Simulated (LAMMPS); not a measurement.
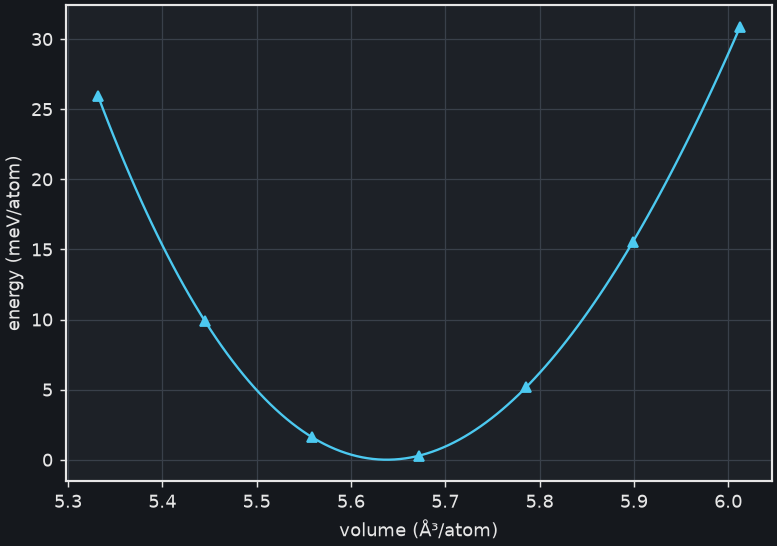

Figure. Energy against volume for C, space group Fd-3m (No. 227).

A third-order Birch–Murnaghan fit gives V0 = 5.64 Å³/atom, B0 = 449 GPa and B′ = 4.7. The energy is 25.93 meV/atom at volume 5.3315 Å³/atom and 30.87 meV/atom at 6.0122 Å³/atom; the lowest computed point is at volume 5.6718 Å³/atom (0.29 meV/atom), and no other minimum shows.

Calculation (LAMMPS 22 Jul 2025 update 4): interatomic potential or force field; energies at scaled volumes of the given cell, shape and fractions fixed unless a setting frees them, counted from the fit's minimum, third-order Birch-Murnaghan fit.

```tsv
setting	value
method	AIREBO-M
potentials	CH.airebo m
```

Starting cell:
```
C
1.0
     0.00000    1.78337    1.78337
     1.78337    0.00000    1.78337
     1.78337    1.78337    0.00000
C
2
Cartesian
  2.6751 2.6751 2.6751
  1.7834 1.7834 1.7834
```

Timing: the LAMMPS run behind this needed 0.9 s on one thread of Arm Neoverse V1. Command: `lmp -in in.lammps -log none -nocite`. The host was shared with other jobs.
